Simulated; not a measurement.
## Bi3O4Cl (C2/c): spin-orbit coupling beyond the local functionals

How far does spin-orbit coupling move the gap of Bi3O4Cl (C2/c)?

Calculated with an electronic-structure code; density functionals with and without spin-orbit coupling, plane waves, PAW.

**1. Starting point**

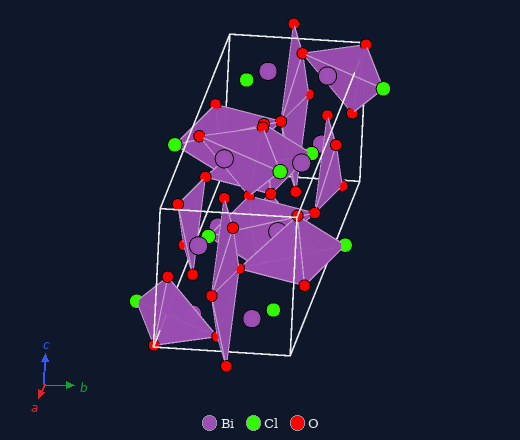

Start, viewed slightly off an axis; bismuth purple, chlorine green, oxygen red. This picture shows the conventional cell, with its axes. Bonds to atoms that aren't drawn are left out. Some periodic images of atoms are drawn too.

The cell and positions come from the Crystallography Open Database and are kept as given unless a step says otherwise. Spin-orbit coupling is left out unless a step names it. The default PAW set here is soft_2. Its files were made with PBE.

**2. HSE06, 2×2×2 mesh**

This step: DFT, HSE06, plane waves, PAW.

Input file input.yaml:

```yaml
crystal:
  lattice:
    - [9.6406818171, -2.8238, 0.0]
    - [9.6406818171, 2.8238, 0.0]
    - [-1.5365156966, 0.0, 5.484222887]
  atoms:
    - { symbol: Bi, position: [0.2925, 0.7075, 0.75] }
    - { symbol: Bi, position: [0.7075, 0.2925, 0.25] }
    - { symbol: Bi, position: [0.93879, 0.35443, 0.9332] }
    - { symbol: Bi, position: [0.64557, 0.06121, 0.5668] }
    - { symbol: Bi, position: [0.06121, 0.64557, 0.0668] }
    - { symbol: Bi, position: [0.35443, 0.93879, 0.4332] }
    - { symbol: Cl, position: [0.0, 0.5, 0.5] }
    - { symbol: Cl, position: [0.5, 0.0, 0.0] }
    - { symbol: O, position: [0.055, 0.1312, 0.6074] }
    - { symbol: O, position: [0.8688, 0.945, 0.8926] }
    - { symbol: O, position: [0.945, 0.8688, 0.3926] }
    - { symbol: O, position: [0.1312, 0.055, 0.1074] }
    - { symbol: O, position: [0.4988, 0.6314, 0.4794] }
    - { symbol: O, position: [0.3686, 0.5012, 0.0206] }
    - { symbol: O, position: [0.5012, 0.3686, 0.5206] }
    - { symbol: O, position: [0.6314, 0.4988, 0.9794] }
kpoints:
  mp_grid: { grid: [2, 2, 2] }
  band_path:
    path:
      - [0.0, 0.0, 0.0]
      - [-0.27313186, 0.27313186, 0.0]
      - [-0.72686814, -0.27313186, 0.0]
      - [-0.5, -0.5, 0.0]
      - [-0.5, -0.5, 0.5]
      - [-0.74799509, -0.25200491, 0.5]
      - [-0.25200491, 0.25200491, 0.5]
      - [0.0, 0.0, 0.5]
      - [-0.5, 0.0, 0.0]
    npoints: 1
hamiltonian:
  xc: hse06
scf:
  occupations: { method: fixed }
  n_extra_bands: 9
output:
  eigenvalues: true
  write_density: true
  write_potential: true
  elf: true
  volumetric_format: npy
```

Run with:

```
$ dft run input.yaml --threads 3 --pin off --max-ram 92160MiB --backend cuda --events-out ev --progress --plain --runs-dir out --devices 1 --max-vram 13GiB
```

Numbers of over 12 decimals in the logs are rounded to 6 here.

The program printed:

```text
scf.n_extra_bands = 9 over 76 filled bands (N_el = 152.0): the run solves 85 bands
exact exchange: scf.exx.singularity resolves to wigner_seitz, which cuts the screened interaction at the faces of the exchange supercell's Wigner-Seitz cell, so that each pair interacts once, at the shortest of its separations (the periodic images that this leaves out come, for a point-like exchange hole, to about 0.001 eV on a filled level). The cut falls within the interaction's reach, and what an exchange supercel [...]
GPUs: using 1 of 1 available (devices: 1).
Engine: dft, x86_64-unknown-linux-gnu
Pseudopotentials: kind: paw
Pseudopotential: Bi, paw, valence charge 15, recommended cutoff 420 eV (normal), Bi.paw
Pseudopotential: Cl, paw, valence charge 7, recommended cutoff 420 eV (normal), Cl.paw
Pseudopotential: O, paw, valence charge 6, recommended cutoff 420 eV (normal), O.paw
Functional definition: HSE06
  parameter a = 0.25
  parameter omega = 0.11/bohr
  exchange = pbe_x - a*pbe_x_sr(omega) + a*exact_x_sr(omega)
  correlation = pbe_c
davidson cushion auto → on  (no smearing: the cushion is to keep the highest requested band from converging to the state above it; pin scf.eigensolver.cushion to override)
device memory: the entry about to start is reckoned to put 4.9 GiB on a device that reports 49.0 GiB free (of which the cap on the GPU budget leaves the run 13.0 GiB)
GPU FFT provider: cuFFT
GPU libraries: cuBLAS 13.8.2, cuFFT 12.4.0, cuSOLVER 12.3.4
Crystal: 16 atoms, lattice volume = 298.598 Å³
Basis set: ecut = 420 eV, 5857 PW (Γ)
Bands: 85, of which v1, the nominal top of the filled ones, is band 76 counted from 1 (75 counted from 0)
Symmetry: 4 space group operations
Space group: C2/c (ITA 15), of the structure as read, at distance tolerance 6.7e-5 Å
k-points: 6 of 8
Non-local potential: Bi, projectors of the file, l = 0: 2, l = 1: 2, l = 2: 2, l = 3: 2
Non-local potential: Cl, projectors of the file, l = 0: 2, l = 1: 2, l = 2: 2
Non-local potential: O, projectors of the file, l = 0: 2, l = 1: 2, l = 2: 1
PAW form: soft (Blöchl's): semilocal exchange-correlation on the pseudo side does not see the compensation charge
PAW frozen core: Bi, regenerated for the run's functional, and the local potential with it (the file was generated under x = pbe(κ = 0.804, μ = 0.219515), c = pbe(β = 0.066725))
PAW frozen core: Cl, regenerated for the run's functional, and the local potential with it (the file was generated under x = pbe(κ = 0.804, μ = 0.219515), c = pbe(β = 0.066725))
PAW frozen core: O, regenerated for the run's functional, and the local potential with it (the file was generated under x = pbe(κ = 0.804, μ = 0.219515), c = pbe(β = 0.066725))
PAW one-centre angular grid: Bi, 590 points (default); XC on 64 Gauss nodes
[...]
Frozen-core exchange: fock
SCF iter   1: F=—  HF=-81098.190462 eV  |F-HF|=—  |Δ(HF+E_count)|=         —  Δρ=1.08e-4  dr2=4.06e-5  ethr=7.18e-7  ⟨swp⟩=3.0  Hψ=1158  notcnv=0
preconditioner: auto → none  [insulator: Δε(μ)=3.621 eV  Ē_g=18.776 eV  n_scr=62 (ndim 8)  ℏωp=26.5 eV  f_vac=0.039]
iter 2 solved again at ethr=5.97e-10 eV; its pass at ethr=2.50e-8 eV (dr2=9.08e-7 eV) is discarded
SCF iter   2: F=—  HF=-81098.190459 eV  |F-HF|=—  |Δ(HF+E_count)|=   3.67e-6  Δρ=2.94e-5  dr2=1.67e-6  ethr=5.97e-10  ⟨swp⟩=4.0  Hψ=2878  notcnv=0
SCF iter   3: F=—  HF=-81098.190465 eV  |F-HF|=—  |Δ(HF+E_count)|=   6.37e-6  Δρ=2.14e-5  dr2=1.17e-6  ethr=5.76e-10  ⟨swp⟩=5.5  Hψ=1849  notcnv=0
SCF iter   4: F=—  HF=-81098.190465 eV  |F-HF|=—  |Δ(HF+E_count)|=   3.08e-7  Δρ=8.76e-6  dr2=2.61e-7  ethr=5.76e-10  ⟨swp⟩=4.0  Hψ=1422  notcnv=0
SCF iter   5: F=-81098.190465 eV  HF=-81098.190465 eV  |F-HF|=2.28e-9  |Δ(HF+E_count)|=   5.42e-8  Δρ=1.36e-6  dr2=2.73e-8  ethr=1.44e-10  ⟨swp⟩=3.0  Hψ=1268  notcnv=0
SCF 3 converged in 5 iterations: F = -81098.190465 eV  dr2 = 2.73e-8
[...]
hybrid outer 2: dexx = +6.488e-6 eV, tail = 1.09e-7 eV, Δε = 4.06e-3 eV (about 1.11e-4 eV left of the loop's levels)
device memory: the entry about to start is reckoned to put 1.7 GiB on a device that reports 33.4 GiB free (of which the cap on the GPU budget leaves the run 13.0 GiB)
NSCF: frozen V_eff on 9 k-points
hybrid SCF converged: 2 outer / 13 inner (+4 warm-up), last move |dexx| = 6.49e-6 eV, tail = 1.09e-7 eV
Stability not checked: this state was not tested for a lower state beside it, because the functional holds exact exchange (a hybrid, or Hartree-Fock), whose exchange loop this test does not read (fock_operator; see scf.lower_state_search)
Free energy (F): -81098.190464 eV
Frozen-core exchange: fock
Harris-Foulkes:  -81098.190464 eV  (|F-HF|=2.28e-9)
Internal energy: -81098.190464 eV  (E = F + TS)
E sigma→0 (E₀):  -81098.190464 eV
Fermi energy:    7.070260 eV
--- Per-component energies (eV) ---
  E_band       = -967.492949
  E_kinetic    = 3533.007543
  E_local      = -13991.870176  (includes V_loc(G=0)·N_el)
  E_nonlocal   = 3830.797805
  E_hartree    = 4909.039065
  E_xc         = -1375.387637
  E_vxc        = -1485.004041  (∫ρ·V_xc dr)
  E_exx        = -395.466662  (= α·E_x^exact, valence–valence)
  E_paw        = -66538.487420  (= ΣΔE_a)
  E_vpaw       = -1881.585598  (= ΣTr[D̂ρ^β])
  E_aug_tail   = 0.016292  (compensation charges beyond the density's cutoff)
  E_ewald      = -11070.312406
  E_core_change = 0.473131  (= ΣΔE_core)
  E_smearing   = -0.000000  (= −TS)
  E_closure    = -0.000000  (closes the sum)
  Σ components = -81098.190464   (vs F -81098.190464, Δ=-1.46e-11)
--- Band table (eV; the first three rows and the last of 6) ---
  k-point 0: bands = [... 72 lower, 6.0438, 6.3751, 6.4778, 6.7209, 10.9084, 11.1071, 11.4248, 11.7577, ... 5 higher]
  k-point 1: bands = [... 72 lower, 6.2276, 6.2276, 6.6966, 6.6966, 11.2605, 11.2605, 12.0766, 12.0766, ... 5 higher]
  k-point 2: bands = [... 72 lower, 6.0884, 6.1148, 6.2283, 7.0532, 11.3082, 11.7983, 12.0464, 12.1556, ... 5 higher]
  k-point 5: bands = [... 72 lower, 6.2883, 6.2883, 6.6404, 6.6404, 11.6876, 11.6876, 12.1304, 12.1304, ... 5 higher]
```

It took 62 s on 1 × NVIDIA H100 80GB HBM3 (shared by 6 runs) with 3 threads of AMD EPYC 7R13 (Zen 3), shared host; peak memory 1.6 GiB.

Numbers from this step:

```yaml
gap: 3.622 eV
valence_top_at: Y_2
conduction_bottom_at: Y_2
least_direct_gap: 3.622 eV
exact_exchange_fraction: 0.25
```

The gap is direct, at (-0.500, -0.500, 0.000).

**3. HSE06+SOC, 2×2×2 mesh**

The many-body steps leave out spin-orbit coupling, so its effect is taken from a two-component run, with twice the bands.

This step: DFT, HSE06 with spin-orbit coupling, plane waves, PAW.

input.yaml: that of step 2 with these lines changed.

```diff
@@ -40,8 +40,7 @@
   occupations: { method: fixed }
-  n_extra_bands: 9
+  n_extra_bands: 18
+magnetization:
+  noncollinear: true
+  spin_orbit: true
 output:
   eigenvalues: true
-  write_density: true
-  write_potential: true
-  elf: true
-  volumetric_format: npy
```

The program printed:

```text
[...]
GPUs: using 1 of 1 available (devices: 1).
[...]
non-collinear run that drives no moment, with spin-orbit: no starting moment large enough to seed its density (crystal.atoms[].spin), no starting occupations that ask for one, no magnetisation constraint and no magnetic field, so the semilocal B_xc is pinned to zero
[...]
GPU FFT provider: cuFFT
GPU libraries: cuBLAS 13.8.2, cuFFT 12.4.0, cuSOLVER 12.3.4
Crystal: 16 atoms, lattice volume = 298.598 Å³
Basis set: ecut = 420 eV, 5857 PW (Γ)
Bands: 170, of which v1, the nominal top of the filled ones, is band 152 counted from 1 (151 counted from 0)
Symmetry: 4 space group operations + 4 with time reversal
[...]
k-points: 6 of 8
Projection manifold: j_resolved (fully-relativistic pseudo-atomic orbitals)
[...]
GPU buffer pool allocated for 207360 grid points (all kernels)
[...]
SCF iter   1: F=—  HF=-81327.660978 eV  |F-HF|=—  |Δ(HF+E_count)|=         —  Δρ=4.88e-2  dr2=7.08e0  dr2_m=0.00e0 (ungated)  ethr=1.00e-1  |M|=0.00e0 ∫|m|=0.00e0 μB  |m|>n=0.0e0 m-floor=0.0e0 τ_xc=0.0e0  β_m=0.30  ⟨swp⟩=4.0  Hψ=3871  notcnv=0
[...]
SCF iter   6: F=-81326.168313 eV  HF=-81326.168421 eV  |F-HF|=1.09e-4  |Δ(HF+E_count)|=   3.13e-3  Δρ=4.86e-4  dr2=5.18e-4  dr2_m=0.00e0 (ungated)  ethr=4.15e-6  |M|=0.00e0 ∫|m|=0.00e0 μB  |m|>n=0.0e0 m-floor=0.0e0 τ_xc=0.0e0  ⟨swp⟩=3.0  Hψ=2546  notcnv=0
SCF 1 stopped early in 6 iterations: F = -81326.168313 eV  dr2 = 5.18e-4
[...]
GPU FFT provider: cuFFT
GPU libraries: cuBLAS 13.8.2, cuFFT 12.4.0, cuSOLVER 12.3.4
Projection manifold: j_resolved (fully-relativistic pseudo-atomic orbitals)
[...]
GPU buffer pool allocated for 207360 grid points (all kernels)
[...]
Frozen-core exchange: fock
SCF iter   1: F=—  HF=-81170.369013 eV  |F-HF|=—  |Δ(HF+E_count)|=         —  Δρ=7.78e-3  dr2=2.09e-1  dr2_m=0.00e0 (ungated)  ethr=3.41e-6  |M|=0.00e0 ∫|m|=0.00e0 μB  |m|>n=0.0e0 m-floor=0.0e0 τ_xc=0.0e0  β_m=0.30  ⟨swp⟩=7.3  Hψ=5366  notcnv=0
[...]
SCF iter   6: F=-81170.376180 eV  HF=-81170.376205 eV  |F-HF|=2.51e-5  |Δ(HF+E_count)|=   5.40e-5  Δρ=1.24e-4  dr2=6.24e-5  dr2_m=0.00e0 (ungated)  ethr=2.04e-7  |M|=0.00e0 ∫|m|=0.00e0 μB  |m|>n=0.0e0 m-floor=0.0e0 τ_xc=0.0e0  ⟨swp⟩=3.0  Hψ=2346  notcnv=0
SCF 2 stopped early in 6 iterations: F = -81170.376180 eV  dr2 = 6.24e-5
[...]
hybrid outer 1: dexx = +7.734e-2 eV, tail = 3.22e-4 eV
GPU FFT provider: cuFFT
GPU libraries: cuBLAS 13.8.2, cuFFT 12.4.0, cuSOLVER 12.3.4
Projection manifold: j_resolved (fully-relativistic pseudo-atomic orbitals)
GPU buffer pool allocated for 207360 grid points (all kernels)
[...]
Frozen-core exchange: fock
SCF iter   1: F=—  HF=-81170.373774 eV  |F-HF|=—  |Δ(HF+E_count)|=         —  Δρ=1.04e-4  dr2=3.62e-5  dr2_m=0.00e0 (ungated)  ethr=1.06e-6  |M|=0.00e0 ∫|m|=0.00e0 μB  |m|>n=0.0e0 m-floor=0.0e0 τ_xc=0.0e0  β_m=0.30  ⟨swp⟩=3.0  Hψ=2286  notcnv=0
[...]
SCF iter   5: F=-81170.373779 eV  HF=-81170.373779 eV  |F-HF|=1.03e-8  |Δ(HF+E_count)|=   3.88e-8  Δρ=2.90e-6  dr2=3.70e-8  dr2_m=0.00e0 (ungated)  ethr=7.81e-11  |M|=0.00e0 ∫|m|=0.00e0 μB  |m|>n=0.0e0 m-floor=0.0e0 τ_xc=0.0e0  ⟨swp⟩=3.2  Hψ=3024  notcnv=0
SCF 3 converged in 5 iterations: F = -81170.373779 eV  dr2 = 3.70e-8
[...]
NSCF: frozen V_eff on 9 k-points
[...]
Magnetization: |M| = 0.0000 μB,  M = (+0.0000, +0.0000, +0.0000) μB
Absolute magnetization: 0.0000 μB (∫|m|)
  site 0: m = (+0.0000, +0.0000, +0.0000) μB, |m| = 0.0000 μB  (R = 0.90 Å)
  site 1: m = (+0.0000, +0.0000, +0.0000) μB, |m| = 0.0000 μB  (R = 0.90 Å)
  site 2: m = (+0.0000, +0.0000, +0.0000) μB, |m| = 0.0000 μB  (R = 0.86 Å)
  site 3: m = (+0.0000, +0.0000, +0.0000) μB, |m| = 0.0000 μB  (R = 0.86 Å)
  site 4: m = (+0.0000, +0.0000, +0.0000) μB, |m| = 0.0000 μB  (R = 0.86 Å)
  site 5: m = (+0.0000, +0.0000, +0.0000) μB, |m| = 0.0000 μB  (R = 0.86 Å)
  site 6: m = (+0.0000, +0.0000, +0.0000) μB, |m| = 0.0000 μB  (R = 1.33 Å)
  site 7: m = (+0.0000, +0.0000, +0.0000) μB, |m| = 0.0000 μB  (R = 1.33 Å)
[...]
site 12: m = (+0.0000, +0.0000, +0.0000) μB, |m| = 0.0000 μB  (R = 0.86 Å)
  site 13: m = (+0.0000, +0.0000, +0.0000) μB, |m| = 0.0000 μB  (R = 0.86 Å)
  site 14: m = (+0.0000, +0.0000, +0.0000) μB, |m| = 0.0000 μB  (R = 0.86 Å)
  site 15: m = (+0.0000, +0.0000, +0.0000) μB, |m| = 0.0000 μB  (R = 0.86 Å)
Free energy (F): -81170.373778 eV
Frozen-core exchange: fock
[...]
Internal energy: -81170.373778 eV  (E = F + TS)
E sigma→0 (E₀):  -81170.373778 eV
Fermi energy:    6.992319 eV
[...]
--- Band table (eV; the first three rows and the last of 6) ---
  k-point 0: bands = [... 148 lower, 6.4003, 6.4003, 6.6493, 6.6493, 10.4112, 10.4112, 10.7746, 10.7746, ... 14 higher]
  k-point 1: bands = [... 148 lower, 6.6032, 6.6032, 6.6032, 6.6032, 10.7852, 10.7852, 10.7852, 10.7852, ... 14 higher]
  k-point 2: bands = [... 148 lower, 6.1778, 6.1778, 6.9621, 6.9621, 10.7816, 10.7816, 11.2321, 11.2321, ... 14 higher]
  k-point 5: bands = [... 148 lower, 6.5510, 6.5510, 6.5510, 6.5510, 11.1095, 11.1095, 11.1095, 11.1095, ... 14 higher]
```

The job ended after 3 min (1 × NVIDIA H100 80GB HBM3 (shared by 6 runs) with 3 threads; peak memory 2.8 GiB).

This step gave:

| Item | Value |
| --- | --- |
| gap | 3.358 eV |
| valence top at | Y_2 |
| conduction bottom at | Y_2 |
| least direct gap | 3.358 eV |
| exact-exchange fraction | 0.25 |

The gap stands −0.26 eV against HSE06.

**4. Together**

Times are wall times on 1 × NVIDIA H100 80GB HBM3 (shared by 6 runs) with 3 threads of AMD EPYC 7R13 (Zen 3), shared host, good to a factor of about two.

| level | gap (eV) | with coupling (eV) | change (eV) | time | with coupling |
| --- | --- | --- | --- | --- | --- |
| HSE06 | 3.62 | 3.36 | −0.26 | 62 s | 3 min |

**5. Summary of results**

```json
{
  "HSE06": "3.62 eV",
  "HSE06+SOC": "3.36 eV"
}
```

Spin-orbit coupling changes the gap by −0.26 eV and the least direct gap by −0.26 eV.

[Paths, hosts, dates, memory and timing lines, banners, echoed tables and standing remarks are left out of the program output.]

[Logs are printed without paths, hosts, clocks, repeated set-up lines and the standing remarks that a program may print on its own settings, such as how far it seeks lower states.]

[Runs of the session that timed out or met a known fault of the program may be left out.]

[Cells called generated may have been cut or substituted from an entry of the Crystallography Open Database or the Materials Project.]

[Hosts, paths, dates, database ids (printed as entryN), source tags and the programs' standing remarks are cut or masked in the printed files.]
